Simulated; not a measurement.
# Neighbours in YAs, shell by shell

YAs (space group Fm3̄m, No. 225), with a = 5.748 Å. The picture shows the structure after relaxing cell and atoms with PBEsol.

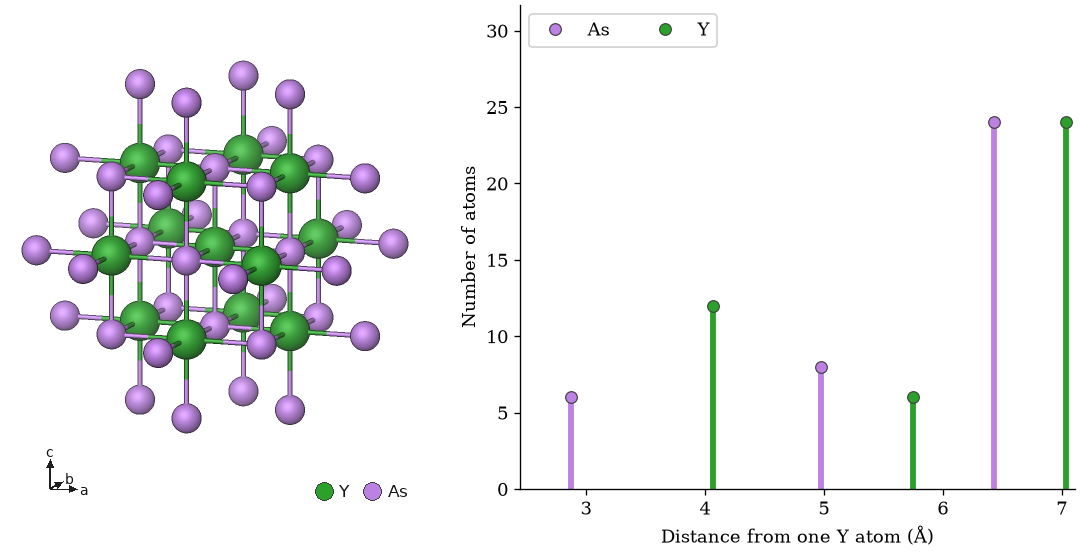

Counting outward from one Y, the atoms come in shells: 6 As at 2.87 Å, 12 Y at 4.06 Å, 8 As at 4.98 Å and 6 Y at 5.75 Å. A pair distribution function has its peaks at these distances, each broadened by the atoms' motion. The nearest other Y atoms lie 4.06 Å away, 1.41 times as far as the first shell.

```
distance (Å)  element  atoms
       2.874       As      6
       4.064        Y     12
       4.978       As      8
       5.748        Y      6
       6.426       As     24
       7.040        Y     24
```

Run time: 4 s on 4 threads of Arm Neoverse V2, shared host (cell relaxation, PBEsol, YAs, 2 atoms, k-mesh 12×12×12, cutoff 420 eV).
